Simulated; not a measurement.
## Geometry relaxation, with input and output: Rh (part 1 of 2)

Rh (4 atoms in the cell), computed with DFT PBE, scalar-relativistic, plane waves, PAW, no spin polarisation.

The structure was made by swapping elements on the sites of another compound; it need not be a known phase. It belongs to a series of runs on one base structure; here: Pd -> Rh on all its sites, cell and atoms relaxed. Figures and captions count atoms from 1; the log counts them from 0 in places.

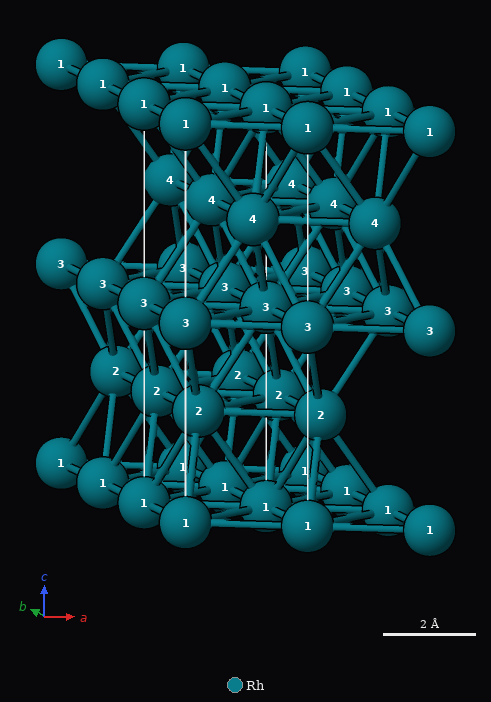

The input geometry (ball-and-stick view of the cell of the calculation, repeated 2 × 3 × 1, seen slightly off an axis; atoms are numbered from 1 in the order of the input). An atom can appear more than once, as a periodic image. Near neighbours in the periodic cell (some may lie outside the picture): Rh has 12 Rh at 2.71 Å.

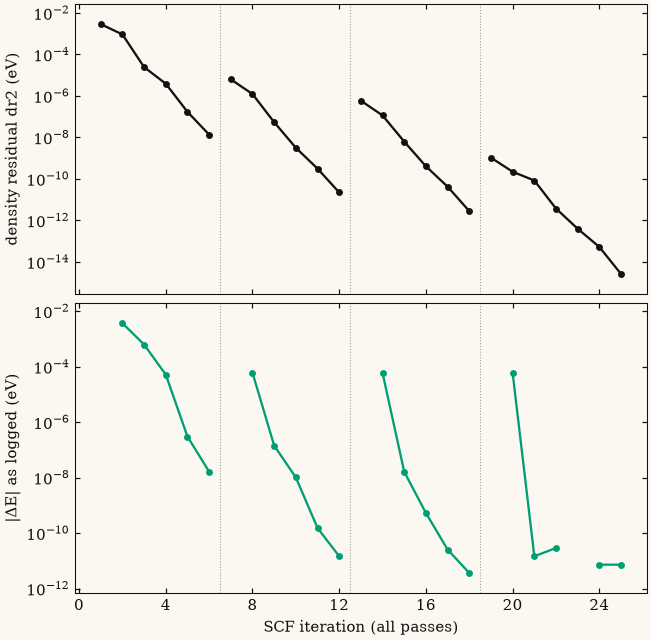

Convergence of the self-consistent field: density residual dr2 and size of the energy change against the SCF iteration. The dotted lines part the SCF passes of the relaxation: geometry steps, rejected trials and re-solves on a re-selected basis. The passes take 6, 6, 6 and 7 iterations.

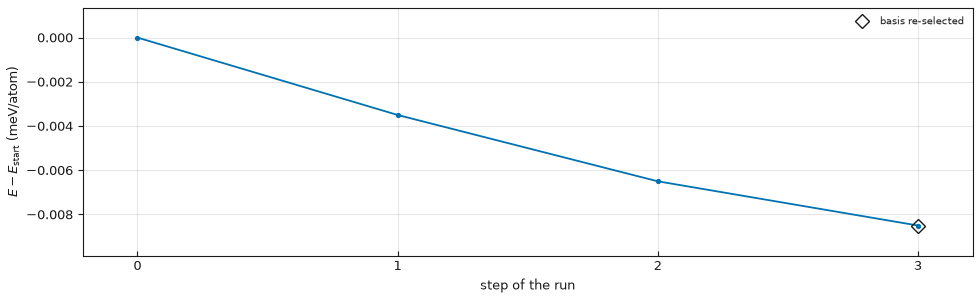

Progress of the relaxation, step by step (the first geometry is step 0 here and step 1 in the log). After 2 geometry steps the energy has fallen by next to nothing (0.0 meV per atom). All forces vanish by symmetry, so only the cell relaxes. The pressure goes from 0.04 to 0.01 GPa. The atoms keep their places relative to the cell (all moves are under 0.005 Å). The space group stays P6_3/mmc (No. 194). A last SCF at the same geometry on a re-selected plane-wave basis shifts the energy by next to nothing (0.0 meV per atom). (Atoms are counted from 1 in the order of the input.)

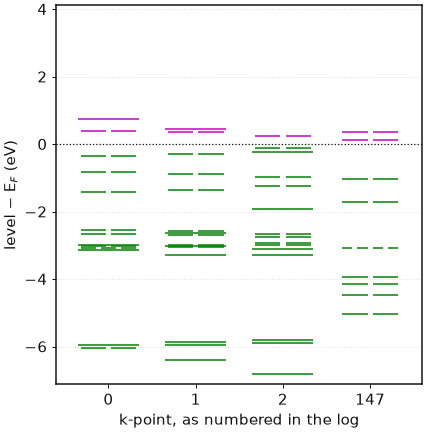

Kohn–Sham levels near the Fermi level (dotted) at the few k-points that the log prints; levels within 0.02 eV of each other stand side by side. The system is metallic on the full mesh.

The input that produced these results follows, with the program's output.

Input file
```yaml
crystal:
  lattice:
    - [2.7116020992, 0.0, 0.0]
    - [-1.3558010496, 2.3483163029, 0.0]
    - [0.0, 0.0, 8.8367344897]
  atoms:
    - { symbol: Rh, position: [0.0, 0.0, 0.0] }
    - { symbol: Rh, position: [0.3333333333, 0.6666666667, 0.25] }
    - { symbol: Rh, position: [0.0, 0.0, 0.5] }
    - { symbol: Rh, position: [0.6666666667, 0.3333333333, 0.75] }
basis:
  ecutwfc: 420
kpoints:
  mp_grid: { grid: [18, 18, 6] }
hamiltonian:
  xc: pbe
scf:
  occupations: { method: gaussian, width: 0.1 }
output:
  forces: true
  stress: true
  eigenvalues: true
relax:
  adjacent_minimum: "off"
  f_tol: 0.01
  max_steps: 60
  cell: { stress_tol: 0.1 }
```

Launch command:
```bash
dft run input.yaml --threads 1 --pin off --max-ram 2560MiB --backend cpu --events-out ev --progress --plain --runs-dir out
```

Output
```
Engine: dft, aarch64-unknown-linux-gnu
Pseudopotentials: kind: paw
Pseudopotential: Rh, paw, valence charge 17, recommended cutoff 420 eV (normal), Rh.paw
Functional definition: PBE
  parameter kappa = 0.804
  parameter beta = 0.06672455060314922
  exchange = pbe_x(kappa = kappa, mu = beta*pi^2/3)
  correlation = pbe_c(beta = beta)
Crystal: 4 atoms, lattice volume = 56.270 Å³
Basis set: ecut = 420 eV, 1091 PW (Γ), exchange–correlation on 40×40×120 points (8 copies of the dense FFT grid, shifted against one another)
Bands: 41, of which v1, the nominal top of the filled ones, is band 34 counted from 1 (33 counted from 0)
Symmetry: 24 space group operations
Space group: P63/mmc (ITA 194), of the structure as read, at distance tolerance 3.8e-5 Å
k-points: 148 of 1944
Non-local potential: Rh, projectors of the file, l = 0: 3, l = 1: 2, l = 2: 2, l = 3: 1
PAW form: soft (Blöchl's): semilocal exchange-correlation on the pseudo side does not see the compensation charge
PAW one-centre angular grid: Rh, 590 points (default); XC on 64 Gauss nodes
Initial density: superposition of atomic densities (neutral atoms: chi_scale 0, normalization atom), corrected by the library's trained network
Initial wavefunctions: pseudopotential atomic-orbital guess
Functional: x = pbe(κ = 0.804, μ = 0.2195149727645171), c = pbe(β = 0.06672455060314922)
SCF iter   1: F=—  HF=-25611.490360 eV  |F-HF|=—  |Δ(HF+E_count)|=         —  Δρ=5.74e-3  dr2=2.90e-3  ethr=1.77e-3  ⟨swp⟩=5.7  Hψ=20047  notcnv=0  defer=20
preconditioner: auto → Kerker (q_TF=auto, 2.816 Å⁻¹)  [metal: Δε(μ)=0.008 eV  Ē_g=6.362 eV  σ=0.100 eV  W_gap=0.05  n_scr=24 (ndim 8)  ℏωp=29.7 eV  f_vac=0.000  D(μ)=6.01/eV (n_scr^D=66)]
SCF iter   2: F=—  HF=-25611.494087 eV  |F-HF|=—  |Δ(HF+E_count)|=   3.73e-3  Δρ=3.15e-3  dr2=9.29e-4  ethr=4.26e-6  ⟨swp⟩=2.9  Hψ=13674  notcnv=0  defer=24
SCF iter   3: F=—  HF=-25611.494718 eV  |F-HF|=—  |Δ(HF+E_count)|=   6.31e-4  Δρ=2.87e-4  dr2=2.47e-5  ethr=1.37e-6  ⟨swp⟩=2.1  Hψ=7964  notcnv=0  defer=24
SCF iter   4: F=—  HF=-25611.494666 eV  |F-HF|=—  |Δ(HF+E_count)|=   5.20e-5  Δρ=1.18e-4  dr2=3.90e-6  ethr=3.64e-8  ⟨swp⟩=2.3  Hψ=8770  notcnv=0  defer=24
SCF iter   5: F=—  HF=-25611.494666 eV  |F-HF|=—  |Δ(HF+E_count)|=   3.05e-7  Δρ=1.68e-5  dr2=1.72e-7  ethr=5.73e-9  ⟨swp⟩=2.0  Hψ=8336  notcnv=0  defer=24
SCF iter   6: F=-25611.494666 eV  HF=-25611.494666 eV  |F-HF|=7.63e-9  |Δ(HF+E_count)|=   1.64e-8  Δρ=4.91e-6  dr2=1.37e-8  ethr=1.47e-10  ⟨swp⟩=6.2  Hψ=20096  notcnv=0
SCF 1 converged in 6 iterations: F = -25611.494666 eV  dr2 = 1.37e-8
  greatest PAW one-centre occupation: 1.000 electrons in one spin orbital (limit 2), on the Rh atom at site 2 (counted from 0), in its partial waves of l = 0
relax step   1: F+E_penalty+E_count = -25611.49466624 eV  Δ(F+E_penalty+E_count) = +0.000e0 eV  max|allowed force component| = 8.095e-18 eV/Å  Δτ_max = 0.0000 Å  P = +0.044 GPa  Ω = 56.270 Å³  (6 SCF iters, dr2 threshold 1.00e-7 eV, accepted)
Crystal: 4 atoms, lattice volume = 56.288 Å³
Initial density: handed on by an earlier stage of this run
Initial wavefunctions: those handed on with the density
iter 1 solved again at ethr=2.86e-8 eV; its pass at ethr=3.10e-3 eV (dr2=1.94e-5 eV) is discarded
SCF iter   1: F=—  HF=-25611.494741 eV  |F-HF|=—  |Δ(HF+E_count)|=         —  Δρ=2.29e-4  dr2=6.32e-6  ethr=2.86e-8  ⟨swp⟩=2.9  Hψ=26725  notcnv=0
preconditioner: auto → Kerker (q_TF=auto, 2.816 Å⁻¹)  [metal: Δε(μ)=0.006 eV  Ē_g=6.360 eV  σ=0.100 eV  W_gap=0.03  n_scr=24 (ndim 8)  ℏωp=29.7 eV  f_vac=0.000  D(μ)=6.01/eV (n_scr^D=66)]
SCF iter   2: F=—  HF=-25611.494680 eV  |F-HF|=—  |Δ(HF+E_count)|=   6.07e-5  Δρ=9.99e-5  dr2=1.24e-6  ethr=9.29e-9  ⟨swp⟩=1.0  Hψ=6068  notcnv=0
iter 3 did not close the SCF: its close was put off for the readings that it lacked (scf_convergence_deferred on its scf_iter line)
SCF iter   3: F=-25611.494680 eV  HF=-25611.494680 eV  |F-HF|=4.16e-9  |Δ(HF+E_count)|=   1.43e-7  Δρ=1.59e-5  dr2=5.42e-8  ethr=1.83e-9  ⟨swp⟩=2.1  Hψ=10275  notcnv=0
iter 4 did not close the SCF: its close was put off for the readings that it lacked (scf_convergence_deferred on its scf_iter line)
SCF iter   4: F=-25611.494680 eV  HF=-25611.494680 eV  |F-HF|=6.73e-10  |Δ(HF+E_count)|=   1.02e-8  Δρ=3.76e-6  dr2=3.18e-9  ethr=7.97e-11  ⟨swp⟩=2.4  Hψ=9405  notcnv=0
iter 5 did not close the SCF: its close was put off for the readings that it lacked (scf_convergence_deferred on its scf_iter line)
SCF iter   5: F=-25611.494680 eV  HF=-25611.494680 eV  |F-HF|=5.82e-11  |Δ(HF+E_count)|=  1.53e-10  Δρ=1.10e-6  dr2=3.14e-10  ethr=4.68e-12  ⟨swp⟩=2.2  Hψ=10540  notcnv=0
SCF iter   6: F=-25611.494680 eV  HF=-25611.494680 eV  |F-HF|=1.82e-11  |Δ(HF+E_count)|=  1.46e-11  Δρ=2.81e-7  dr2=2.23e-11  ethr=1.00e-12  ⟨swp⟩=1.0  Hψ=12728  notcnv=0
SCF 2 converged in 6 iterations: F = -25611.494680 eV  dr2 = 2.23e-11
  greatest PAW one-centre occupation: 1.000 electrons in one spin orbital (limit 2), on the Rh atom at site 0 (counted from 0), in its partial waves of l = 0
relax step   2: F+E_penalty+E_count = -25611.49467989 eV  Δ(F+E_penalty+E_count) = -1.365e-5 eV  max|allowed force component| = 5.551e-17 eV/Å  Δτ_max = 0.0000 Å  P = -0.042 GPa  Ω = 56.288 Å³  energy of the carried Pulay correction = -1.243e-5 eV  (6 SCF iters, dr2 threshold 1.37e-7 eV, accepted)
Crystal: 4 atoms, lattice volume = 56.278 Å³
iter 1 solved again at ethr=2.22e-9 eV; its pass at ethr=3.10e-3 eV (dr2=1.51e-6 eV) is discarded
SCF iter   1: F=—  HF=-25611.494751 eV  |F-HF|=—  |Δ(HF+E_count)|=         —  Δρ=6.16e-5  dr2=5.90e-7  ethr=2.22e-9  ⟨swp⟩=2.7  Hψ=25520  notcnv=0
preconditioner: auto → Kerker (q_TF=auto, 2.816 Å⁻¹)  [metal: Δε(μ)=0.007 eV  Ē_g=6.361 eV  σ=0.100 eV  W_gap=0.04  n_scr=24 (ndim 8)  ℏωp=29.7 eV  f_vac=0.000  D(μ)=6.01/eV (n_scr^D=66)]
SCF iter   2: F=—  HF=-25611.494692 eV  |F-HF|=—  |Δ(HF+E_count)|=   5.89e-5  Δρ=2.73e-5  dr2=1.15e-7  ethr=8.68e-10  ⟨swp⟩=1.2  Hψ=6492  notcnv=0
iter 3 did not close the SCF: its close was put off for the readings that it lacked (scf_convergence_deferred on its scf_iter line)
SCF iter   3: F=-25611.494692 eV  HF=-25611.494692 eV  |F-HF|=5.68e-10  |Δ(HF+E_count)|=   1.62e-8  Δρ=4.77e-6  dr2=6.28e-9  ethr=1.68e-10  ⟨swp⟩=2.1  Hψ=9587  notcnv=0
iter 4 did not close the SCF: its close was put off for the readings that it lacked (scf_convergence_deferred on its scf_iter line)
SCF iter   4: F=-25611.494692 eV  HF=-25611.494692 eV  |F-HF|=1.38e-10  |Δ(HF+E_count)|=  5.31e-10  Δρ=1.07e-6  dr2=4.06e-10  ethr=9.24e-12  ⟨swp⟩=2.1  Hψ=8443  notcnv=0
iter 5 did not close the SCF: its close was put off for the readings that it lacked (scf_convergence_deferred on its scf_iter line)
SCF iter   5: F=-25611.494692 eV  HF=-25611.494692 eV  |F-HF|=1.09e-11  |Δ(HF+E_count)|=  2.55e-11  Δρ=4.01e-7  dr2=4.24e-11  ethr=1.00e-12  ⟨swp⟩=1.4  Hψ=7461  notcnv=0
SCF iter   6: F=-25611.494692 eV  HF=-25611.494692 eV  |F-HF|=7.28e-12  |Δ(HF+E_count)|=  3.64e-12  Δρ=8.49e-8  dr2=2.80e-12  ethr=1.00e-12  ⟨swp⟩=1.0  Hψ=12728  notcnv=0
SCF 3 converged in 6 iterations: F = -25611.494692 eV  dr2 = 2.80e-12
```

Cost: the PBE cell relaxation behind this (4 atoms in its input) took 1.8 min (wall time) on one thread of Arm Neoverse N1, with a peak memory of 0.5 GiB. The host was shared, and the program was a development build.
